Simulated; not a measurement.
# CHClGa (quartet): correlated methods under varied settings at a displaced geometry (v2)

What do other methods and options give for CHClGa (quartet) at this geometry, and how long do they take?

The runs use an electronic-structure code, Gaussian basis; the settings change from run to run.

23 further runs of the same task are left out: 13 that didn't finish, 10 set aside as unsound or not needed.

### 1 The geometry

The geometry is a PBE0/def2-TZVP stationary point (not a proven minimum) with its atoms shifted at random (size 0.100 Å). No spin-orbit coupling is included. The filled d shell of Ga may be among the frozen orbitals whatever the setting's name suggests; the logs give the count.

4 atoms, charge 0, spin multiplicity 4.

Atoms are counted from 1 here; the program's logs count them from 0.

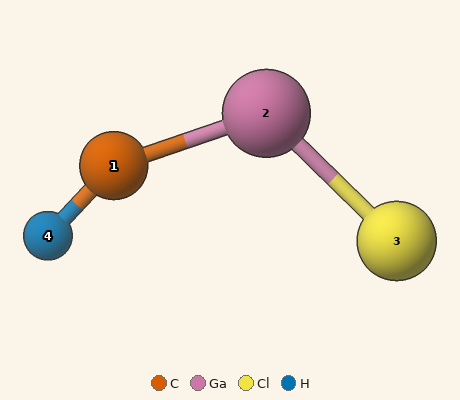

The structure; carbon orange, gallium pink, chlorine yellow, hydrogen blue; atoms are numbered from 1 in the order of the file.

### 2 CCSD(T) on ROHF/6-31G

Contents of in.yaml:

```yaml
crystal:
  periodic: [false, false, false]
  atoms:
    - {symbol: C, position_ang: [0.123775, -0.929844, 1.878803]}
    - {symbol: Ga, position_ang: [-0.041099, 0.382380, 0.457740]}
    - {symbol: Cl, position_ang: [0.035521, -0.379086, -1.600881]}
    - {symbol: H, position_ang: [0.118630, -2.036651, 2.257332]}
basis:
  gaussian: {orbitals: 6-31G, fitting: {mean_field: def2-universal-jkfit}}
magnetization: {spin_polarized: false, initial_magnetization: 3}
correlation: {method: ccsd_t, electrons: outside_noble_gas}
scf: {lower_state_search: full}
output: {forces: true}
```

Command:

```bash
> dft run in.yaml --threads 1 --pin off --events-out ev --progress --plain --max-ram 2393MiB
```

The program printed, shortened:

```text
Functional definition: HF
  name "HF"
  cite "Fock, Z. Phys. 61, 126 (1930) doi:10.1007/BF01340294"
  parent pbe
[...]
487 factors; integrals over basis functions are off by at most 5.8e-2 eV
[...]
mean field -65872.52150496 eV, -2420.7705153084 hartree, gradient 1.4e-6 eV, S^2 3.750000; 6 other end points of the search recorded, 0 dependent functions left out
[...]
20 core orbitals not correlated: weight in the atoms' cores, before any rotation towards them, 0.976 or more for the frozen orbitals, at most 0.023 for the correlated occupied ones
reference -65872.52150496 eV, -2420.7705153084 hartree; 9, 6 occupied and 24, 27 virtual orbitals, 487 factors
second order -3.11857053 eV of doubles, -0.09392194 eV of singles
cycle   1  -3.63846790 eV  change   -4.2e-1 eV  update   7.5e-2
[...]
cycle  13  -3.90800143 eV  change   -8.3e-7 eV  update   1.3e-6
perturbative correction -0.08870335 eV, -0.0032597878 hartree
[...]
Total energy: -65876.51820973 eV, -2420.9173914998 hartree
Atom 0 at     0.123775    -0.929844     1.878803 Å, force    -0.083501    -2.225860     1.134627 eV/Å
Atom 1 at    -0.041099     0.382380     0.457740 Å, force    -0.015959     0.769071     0.728687 eV/Å
Atom 2 at     0.035521    -0.379086    -1.600881 Å, force     0.018896    -0.416222    -1.178909 eV/Å
Atom 3 at     0.118630    -2.036651     2.257332 Å, force     0.080564     1.873011    -0.684406 eV/Å
Dipole moment:    -0.042252     0.119667     0.568360 e Å
```

It took 6.5 s on 1 thread of Arm Neoverse V2, shared host.

From the report: correlation -3.9967 eV; T1 0.025; largest double amplitude 0.03.

### 3 CASSCF(5,5)/STO-3G

Contents of in.yaml:

```yaml
crystal:
  periodic: [false, false, false]
  atoms:
    - {symbol: C, position_ang: [0.123775, -0.929844, 1.878803]}
    - {symbol: Ga, position_ang: [-0.041099, 0.382380, 0.457740]}
    - {symbol: Cl, position_ang: [0.035521, -0.379086, -1.600881]}
    - {symbol: H, position_ang: [0.118630, -2.036651, 2.257332]}
basis:
  gaussian: {orbitals: STO-3G}
magnetization: {spin_polarized: false, initial_magnetization: 3}
correlation: {active_space: {window: {electrons: 5, orbitals: 5}, states: [{multiplicity: 4, weights: [1, 1, 0.5, 0.5]}], root: 3}}
scf: {lower_state_search: off}
```

The command is unchanged.

The program printed, shortened:

```text
Functional definition: HF
  name "HF"
  cite "Fock, Z. Phys. 61, 126 (1930) doi:10.1007/BF01340294"
  parent pbe
[...]
495 factors; integrals over basis functions are off by at most 4.8e-8 eV
[...]
mean field -65129.77587298 eV, -2393.4751167843 hartree, gradient 1.2e-6 eV, S^2 3.750000; 0 other end points of the search recorded, 0 dependent functions left out
reference -65129.77587298 eV, -2393.4751167843 hartree; 29, 26 occupied and 4, 7 virtual orbitals, 495 factors
state -65129.91709800 eV, -2393.4803067082 hartree
state -65129.69234597 eV, -2393.4720472235 hartree
state -65128.52935495 eV, -2393.4293080916 hartree
state -65127.37778062 eV, -2393.3869885157 hartree
Total energy: -65127.37778062 eV, -2393.3869885157 hartree
Checks for a lower state left out: stability, starts, cluster_reference, orbital_swaps, neighbouring_geometries, increment
```

Wall time 3 s (1 thread of Arm Neoverse V2, shared host).

From the report: 25 determinants; active occupations (of the averaged states) 1.32, 1.16, 1.10, 1.00, 0.42.

### 4 CASSCF(3,8)/6-31G

Edit in.yaml of step 3 so:

```diff
@@ -8,5 +8,6 @@
 basis:
-  gaussian: {orbitals: STO-3G}
+  gaussian: {orbitals: 6-31G}
 magnetization: {spin_polarized: false, initial_magnetization: 3}
-correlation: {active_space: {window: {electrons: 5, orbitals: 5}, states: [{multiplicity: 4, weights: [1, 1, 0.5, 0.5]}], root: 3}}
+correlation: {active_space: {window: {electrons: 3, orbitals: 8}, states: [{multiplicity: 4, weights: [0.5, 1]}]}}
 scf: {lower_state_search: off}
+output: {forces: true}
```

The command is unchanged.

The program printed, shortened:

```text
Functional definition: HF
  name "HF"
  cite "Fock, Z. Phys. 61, 126 (1930) doi:10.1007/BF01340294"
  parent pbe
[...]
981 factors; integrals over basis functions are off by at most 1.4e-7 eV
[...]
mean field -65872.52680188 eV, -2420.7707099668 hartree, gradient 7.0e-6 eV, S^2 3.750000; 0 other end points of the search recorded, 0 dependent functions left out
reference -65872.52680188 eV, -2420.7707099668 hartree; 29, 26 occupied and 24, 27 virtual orbitals, 981 factors
state -65872.63239755 eV, -2420.7745905360 hartree
state -65868.67459539 eV, -2420.6291439894 hartree
[...]
Total energy: -65869.99386278 eV, -2420.6776261716 hartree
Atom 0 at     0.123775    -0.929844     1.878803 Å, force     0.320477    -2.256628     2.061587 eV/Å
Atom 1 at    -0.041099     0.382380     0.457740 Å, force    -0.121679    -0.649919    -0.000196 eV/Å
Atom 2 at     0.035521    -0.379086    -1.600881 Å, force     0.005288     0.277651    -0.801630 eV/Å
Atom 3 at     0.118630    -2.036651     2.257332 Å, force    -0.204085     2.628896    -1.259761 eV/Å
Dipole moment:    -0.041873     0.383137     0.606900 e Å
Checks for a lower state left out: stability, starts, cluster_reference, orbital_swaps, neighbouring_geometries, increment
```

Wall time 7 s (1 thread of Arm Neoverse V2, shared host).

From the report: 56 determinants; active occupations (of the averaged states) 1.00, 1.00, 0.67, 0.33, 0.00, 0.00, 0.00, 0.00.

### 5 MP2 on ROHF/6-31G*

Edit in.yaml of step 4 so:

```diff
@@ -8,6 +8,6 @@
 basis:
-  gaussian: {orbitals: 6-31G}
+  gaussian: {orbitals: "6-31G*"}
 magnetization: {spin_polarized: false, initial_magnetization: 3}
-correlation: {active_space: {window: {electrons: 3, orbitals: 8}, states: [{multiplicity: 4, weights: [0.5, 1]}]}}
-scf: {lower_state_search: off}
+hamiltonian: {pseudopotentials: {relativity: none}}
+correlation: {method: mp2, electrons: outside_noble_gas}
 output: {forces: true}
```

Same command.

The program printed, shortened:

```text
Functional definition: HF
  name "HF"
  cite "Fock, Z. Phys. 61, 126 (1930) doi:10.1007/BF01340294"
  parent pbe
[...]
649 factors; integrals over basis functions are off by at most 8.1e-4 eV
[...]
mean field -65874.36702675 eV, -2420.8383369832 hartree, gradient 4.1e-6 eV, S^2 3.750000; 0 other end points of the search recorded, 0 dependent functions left out
[...]
20 core orbitals not correlated: weight in the atoms' cores, before any rotation towards them, 0.987 or more for the frozen orbitals, at most 0.014 for the correlated occupied ones
reference -65874.36702675 eV, -2420.8383369832 hartree; 9, 6 occupied and 42, 45 virtual orbitals, 649 factors
second order -6.75662687 eV of doubles, -0.12582780 eV of singles
[...]
Total energy: -65881.24948142 eV, -2421.0912625273 hartree
Atom 0 at     0.123775    -0.929844     1.878803 Å, force    -0.135984    -2.328235     1.014999 eV/Å
Atom 1 at    -0.041099     0.382380     0.457740 Å, force     0.082752    -0.057755    -0.323469 eV/Å
Atom 2 at     0.035521    -0.379086    -1.600881 Å, force    -0.036670     0.100552     0.154664 eV/Å
Atom 3 at     0.118630    -2.036651     2.257332 Å, force     0.089902     2.285438    -0.846194 eV/Å
Dipole moment:    -0.037469     0.070331     0.448491 e Å
```

Wall time 3.1 s (1 thread of Arm Neoverse V2, shared host).

### 6 HF/cc-pVDZ

Edit in.yaml of step 5 so:

```diff
@@ -8,6 +8,5 @@
 basis:
-  gaussian: {orbitals: "6-31G*"}
+  gaussian: {orbitals: cc-pVDZ}
 magnetization: {spin_polarized: false, initial_magnetization: 3}
-hamiltonian: {pseudopotentials: {relativity: none}}
-correlation: {method: mp2, electrons: outside_noble_gas}
-output: {forces: true}
+hamiltonian: {xc: hf}
+output: {orbitals: {seedname: orbitals}}
```

Launched as before.

The program printed:

```text
Functional definition: HF
  name "HF"
  cite "Fock, Z. Phys. 61, 126 (1930) doi:10.1007/BF01340294"
  parent pbe
  exchange = exact_x
  correlation = 0
695 factors; integrals over basis functions are off by at most 1.0e-3 eV
mean field evaluation 1: about -65880.3741 eV, gradient 1.4e1 eV
mean field evaluation 2: about -65880.3958 eV, gradient 1.4e1 eV
mean field evaluation 4: about -65881.8150 eV, gradient 1.9e0 eV
mean field evaluation 8: about -65881.8669 eV, gradient 2.6e-1 eV
mean field -65881.86805224 eV, -2421.1139945858 hartree, gradient 3.4e-5 eV, S^2 3.750000; 0 other end points of the search recorded, 0 dependent functions left out
reference -65881.86805224 eV, -2421.1139945858 hartree; 29, 26 occupied and 35, 38 virtual orbitals, 695 factors
Total energy: -65881.86805224 eV, -2421.1139945858 hartree
```

It took 1 s on 1 thread of Arm Neoverse V2, shared host.

### 7 BCCD on ROHF/cc-pVDZ

Edit in.yaml of step 6 so:

```diff
@@ -10,3 +10,4 @@
 magnetization: {spin_polarized: false, initial_magnetization: 3}
-hamiltonian: {xc: hf}
-output: {orbitals: {seedname: orbitals}}
+correlation: {method: bccd, electrons: outside_noble_gas}
+scf: {omitted_lower_state_checks: [cluster_reference]}
+output: {forces: true}
```

The command is unchanged.

The program printed, shortened:

```text
Functional definition: HF
  name "HF"
  cite "Fock, Z. Phys. 61, 126 (1930) doi:10.1007/BF01340294"
  parent pbe
[...]
695 factors; integrals over basis functions are off by at most 1.0e-3 eV
[...]
mean field -65881.86805224 eV, -2421.1139945858 hartree, gradient 1.7e-6 eV, S^2 3.750000; 0 other end points of the search recorded, 0 dependent functions left out
20 core orbitals not correlated: weight in the atoms' cores, before any rotation towards them, 0.989 or more for the frozen orbitals, at most 0.012 for the correlated occupied ones
reference -65881.86805224 eV, -2421.1139945858 hartree; 9, 6 occupied and 35, 38 virtual orbitals, 695 factors
second order -7.07690068 eV of doubles, -0.12317975 eV of singles
cycle   1  -7.90110494 eV  change   -7.0e-1 eV  update   6.9e-2
[...]
cycle  14  -8.13241200 eV  change    2.2e-7 eV  update   1.1e-6
[...]
Total energy: -65890.00046424 eV, -2421.4128552145 hartree
Atom 0 at     0.123775    -0.929844     1.878803 Å, force    -0.108478    -2.102100     1.057216 eV/Å
Atom 1 at    -0.041099     0.382380     0.457740 Å, force     0.046981     0.245331    -0.302216 eV/Å
Atom 2 at     0.035521    -0.379086    -1.600881 Å, force    -0.027123     0.016516    -0.089636 eV/Å
Atom 3 at     0.118630    -2.036651     2.257332 Å, force     0.088620     1.840254    -0.665365 eV/Å
Dipole moment:    -0.037770     0.095359     0.402223 e Å
Checks for a lower state left out: cluster_reference
```

It took 8.5 s on 1 thread of Arm Neoverse V2, shared host; peak memory 0.27 GiB.

From the report: correlation -8.1324 eV; largest double amplitude 0.03.

### 8 HF/STO-3G

Contents of in.yaml:

```yaml
crystal:
  periodic: [false, false, false]
  atoms:
    - {symbol: C, position_ang: [0.123775, -0.929844, 1.878803]}
    - {symbol: Ga, position_ang: [-0.041099, 0.382380, 0.457740]}
    - {symbol: Cl, position_ang: [0.035521, -0.379086, -1.600881]}
    - {symbol: H, position_ang: [0.118630, -2.036651, 2.257332]}
basis:
  gaussian: {orbitals: STO-3G}
magnetization: {spin_polarized: true, initial_magnetization: 3}
hamiltonian: {xc: hf}
scf: {lower_state_search: off}
output: {forces: true, orbitals: {seedname: orbitals}}
```

Same command.

The program printed, shortened:

```text
Functional definition: HF
  name "HF"
  cite "Fock, Z. Phys. 61, 126 (1930) doi:10.1007/BF01340294"
  parent pbe
[...]
350 factors; integrals over basis functions are off by at most 6.0e-5 eV
[...]
mean field -65130.02777506 eV, -2393.4843740149 hartree, gradient 1.8e-6 eV, S^2 4.031891; 0 other end points of the search recorded, 0 dependent functions left out
[...]
reference -65130.02777506 eV, -2393.4843740149 hartree; 29, 26 occupied and 4, 7 virtual orbitals, 350 factors
Total energy: -65130.02777506 eV, -2393.4843740149 hartree
Atom 0 at     0.123775    -0.929844     1.878803 Å, force     0.436501    -2.810054     0.034653 eV/Å
Atom 1 at    -0.041099     0.382380     0.457740 Å, force    -0.336624     0.717428     1.129939 eV/Å
Atom 2 at     0.035521    -0.379086    -1.600881 Å, force     0.161680    -0.792466     0.035234 eV/Å
Atom 3 at     0.118630    -2.036651     2.257332 Å, force    -0.261556     2.885091    -1.199827 eV/Å
Dipole moment:     0.055678    -0.243964     0.499682 e Å
Checks for a lower state left out: stability, starts, cluster_reference, orbital_swaps, neighbouring_geometries, increment
```

Wall time 0.63 s (1 thread of Arm Neoverse V2, shared host).

From the report: ⟨S²⟩ of the determinant 4.032 (pure quartet: 3.75).

### 9 HF/cc-pVDZ

Edit in.yaml of step 8 so:

```diff
@@ -8,6 +8,5 @@
 basis:
-  gaussian: {orbitals: STO-3G}
+  gaussian: {orbitals: cc-pVDZ, point_charges: [{charge: -0.50, position_ang: [3.301, 0.306, 0.323]}]}
 magnetization: {spin_polarized: true, initial_magnetization: 3}
 hamiltonian: {xc: hf}
-scf: {lower_state_search: off}
-output: {forces: true, orbitals: {seedname: orbitals}}
+output: {orbitals: {seedname: orbitals}}
```

Launched as before.

The program printed:

```text
Functional definition: HF
  name "HF"
  cite "Fock, Z. Phys. 61, 126 (1930) doi:10.1007/BF01340294"
  parent pbe
  exchange = exact_x
  correlation = 0
695 factors; integrals over basis functions are off by at most 1.0e-3 eV
mean field evaluation 1: about -65880.5960 eV, gradient 1.2e1 eV
mean field evaluation 2: about -65880.6220 eV, gradient 1.2e1 eV
mean field evaluation 4: about -65882.2407 eV, gradient 2.3e0 eV
mean field evaluation 8: about -65882.3522 eV, gradient 3.2e-1 eV
mean field -65882.35524660 eV, -2421.1318986483 hartree, gradient 2.8e-5 eV, S^2 3.778139; 0 other end points of the search recorded, 0 dependent functions left out
reference -65882.35524660 eV, -2421.1318986483 hartree; 29, 26 occupied and 35, 38 virtual orbitals, 695 factors
Total energy: -65882.35524660 eV, -2421.1318986483 hartree
```

Run time: 1.1 s. Hardware: 1 thread of Arm Neoverse V2, shared host.

From the report: ⟨S²⟩ of the determinant 3.778 (pure quartet: 3.75).

### 10 CCSD on UHF/cc-pVDZ

Edit in.yaml of step 9 so:

```diff
@@ -8,5 +8,5 @@
 basis:
-  gaussian: {orbitals: cc-pVDZ, point_charges: [{charge: -0.50, position_ang: [3.301, 0.306, 0.323]}]}
+  gaussian: {orbitals: cc-pVDZ}
 magnetization: {spin_polarized: true, initial_magnetization: 3}
-hamiltonian: {xc: hf}
-output: {orbitals: {seedname: orbitals}}
+correlation: {method: ccsd, electrons: valence, diis_vectors: 4}
+output: {forces: true}
```

Same command.

The program printed, shortened:

```text
Functional definition: HF
  name "HF"
  cite "Fock, Z. Phys. 61, 126 (1930) doi:10.1007/BF01340294"
  parent pbe
[...]
695 factors; integrals over basis functions are off by at most 1.0e-3 eV
[...]
mean field -65882.10427975 eV, -2421.1226757868 hartree, gradient 1.8e-6 eV, S^2 3.777818; 0 other end points of the search recorded, 0 dependent functions left out
15 core orbitals not correlated: weight in the atoms' cores, before any rotation towards them, 1.000 or more for the frozen orbitals, at most 0.000 for the correlated occupied ones
reference -65882.10427975 eV, -2421.1226757868 hartree; 14, 11 occupied and 35, 38 virtual orbitals, 695 factors
second order -7.45901953 eV of doubles, -0.00000000 eV of singles
cycle   1  -8.11012916 eV  change   -6.5e-1 eV  update   7.4e-2
[...]
cycle  14  -8.42470014 eV  change   -1.1e-6 eV  update   1.8e-6
[...]
Total energy: -65890.52897989 eV, -2421.4322778064 hartree
Atom 0 at     0.123775    -0.929844     1.878803 Å, force    -0.125692    -1.983060     0.927077 eV/Å
Atom 1 at    -0.041099     0.382380     0.457740 Å, force     0.065426     0.101793    -0.214371 eV/Å
Atom 2 at     0.035521    -0.379086    -1.600881 Å, force    -0.029221     0.033974    -0.042922 eV/Å
Atom 3 at     0.118630    -2.036651     2.257332 Å, force     0.089488     1.847293    -0.669785 eV/Å
Dipole moment:    -0.036700     0.086764     0.399294 e Å
```

Wall time 13 s (1 thread of Arm Neoverse V2, shared host); peak memory 0.26 GiB.

From the report: ⟨S²⟩ of the determinant 3.778 (pure quartet: 3.75); correlation -8.4247 eV; T1 0.015; largest double amplitude 0.03.

### 11 The runs in one table

Where basis and cores are those of an earlier UCCSDT(Q)/cc-pVDZ run (-65890.2636 eV), and the state is the same kind, the miss against it is given.

| level | correlated | functions | energy (eV) | from UCCSDT(Q) (meV) | time |
| --- | --- | --- | --- | --- | --- |
| CCSD(T) on ROHF/6-31G | outside noble gas | 53 | -65876.5182 |  | 6.5 s |
| CASSCF(5,5)/STO-3G (excited root 3 of an average) |  | 33 | -65127.3778 |  | 3 s |
| CASSCF(3,8)/6-31G (mean of several states) |  | 53 | -65869.9939 |  | 7 s |
| MP2 on ROHF/6-31G* | outside noble gas | 71 | -65881.2495 |  | 3.1 s |
| HF/cc-pVDZ |  | 64 | -65881.8681 | 8395.6 | 1 s |
| BCCD on ROHF/cc-pVDZ | outside noble gas | 64 | -65890.0005 | 263.2 | 8.5 s |
| HF/STO-3G |  | 33 | -65130.0278 |  | 0.63 s |
| HF/cc-pVDZ (beside a point charge) |  | 64 | -65882.3552 |  | 1.1 s |
| CCSD on UHF/cc-pVDZ | valence | 64 | -65890.5290 |  | 13 s |

### 12 Outcome

```
quantity                      value
    runs                          9
quickest          HF/STO-3G, 0.63 s
 slowest  CCSD on UHF/cc-pVDZ, 13 s
```

In words: Total energies in different bases, with other cores or another treatment of relativity can't be set against each other. CCSD on UHF/cc-pVDZ took 21 times as long as HF/STO-3G; the jobs differ in more than the method. Hartree-Fock, CASSCF and CASCI lack dynamic correlation by design.
